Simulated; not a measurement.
# Ra: vibrational heat capacity

Ra in the cubic space group Im3̄m, with a = 5.148 Å. The phonons behind the curve were computed with PBEsol by density-functional perturbation theory on 4 × 4 × 4 wavevectors (a plane-wave cutoff of 540 eV and 12 × 12 × 12 k-points).

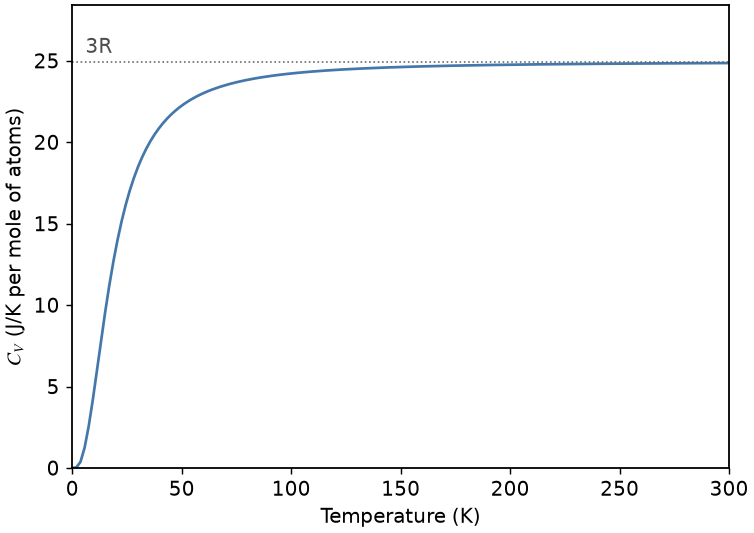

At 300 K the heat capacity is 24.9 J/K per mole of atoms, 100 % of the classical 3R = 24.9. Half of 3R is reached at 19 K and 90 % at 52 K. The highest phonon frequency is 58 cm⁻¹, which corresponds to 84 K: far below that temperature the stiffest modes are hardly excited. The calculation is harmonic and at constant volume, so a measured heat capacity at constant pressure lies somewhat higher at high temperature.

Measured cost: 54 s on 8 threads of AMD EPYC 9R45 (Zen 5), shared host (DFPT phonons, PBEsol, Ra, 1 atom, k-mesh 12×12×12, cutoff 540 eV, q-mesh 4×4×4).
